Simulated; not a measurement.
CH2AlCl: single-point calculation

System: CH2AlCl.
Method: RKS SPW92 (LDA)/def2-TZVPP.

The geometry comes from this level: PBE0-D4/def2-TZVP.

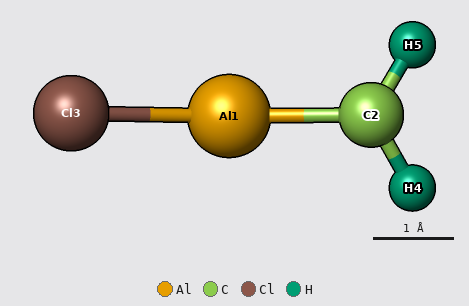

*The structure as given in the input (ball-and-stick view, seen on its broad side; atoms are numbered from 1 in the order of the input). Sticks mark near contacts.*

Bond lengths as drawn: Al–C 1.81 Å, Al–Cl 2.08 Å and C–H 1.09 Å.

Results in brief:

| quantity | value |
| --- | --- |
| outcome | converged |
| total energy | −20110.4833 eV |
| SCF solution under orbital rotations | stable |
| hardware | 4 threads of Intel Xeon @ 2.50GHz, 180 GiB of memory available, shared host |
| wall time | 0.91 s (CPU time 2.3 s) |
| peak memory | 0.47 GiB |

Input:
```yaml
crystal:
  periodic: [false, false, false]
  atoms:
    - {symbol: Al, position_ang: [-1.275517, -0.247026, -0.713627]}
    - {symbol: C, position_ang: [-0.631253, -1.905598, -0.386662]}
    - {symbol: Cl, position_ang: [-1.440187, 1.560374, -1.727862]}
    - {symbol: H, position_ang: [-0.046375, -2.015660, 0.527613]}
    - {symbol: H, position_ang: [-1.337993, -2.724915, -0.525759]}
basis:
  gaussian: {orbitals: def2-TZVPP}
hamiltonian: {xc: lda}
```

Command:
```bash
dft run in.yaml --threads 4 --pin off --events-out ev --progress --plain --max-ram 9574MiB
```

Output:
```
Functional definition: SPW92
  name "SPW92"
  cite "Dirac, Proc. Camb. Phil. Soc. 26, 376 (1930) doi:10.1017/S0305004100016108"
  cite "Slater, Phys. Rev. 81, 385 (1951) doi:10.1103/PhysRev.81.385"
  cite "Perdew & Wang, Phys. Rev. B 45, 13244 (1992) doi:10.1103/PhysRevB.45.13244"
  exchange = slater_x
  correlation = pw_c
861 factors; their error is unknown
mean field evaluation 1: about -20092.7156 eV, gradient 8.2e1 eV
mean field evaluation 2: about -19982.8673 eV, gradient 1.4e2 eV
mean field evaluation 4: about -20108.9050 eV, gradient 2.6e1 eV
mean field evaluation 8: about -20110.4983 eV, gradient 3.0e-1 eV
mean field evaluation 16: about -20110.4832 eV, gradient 7.2e-4 eV
mean field -20110.48323447 eV, -739.0466274918 hartree, gradient 4.8e-5 eV, S^2 0.000000; 0 other end points of the search recorded, 0 dependent functions left out
reference -20110.48326800 eV, -739.0466287238 hartree; 19, 19 occupied and 124, 124 virtual orbitals, 861 factors
Total energy: -20110.48326800 eV, -739.0466287238 hartree
```
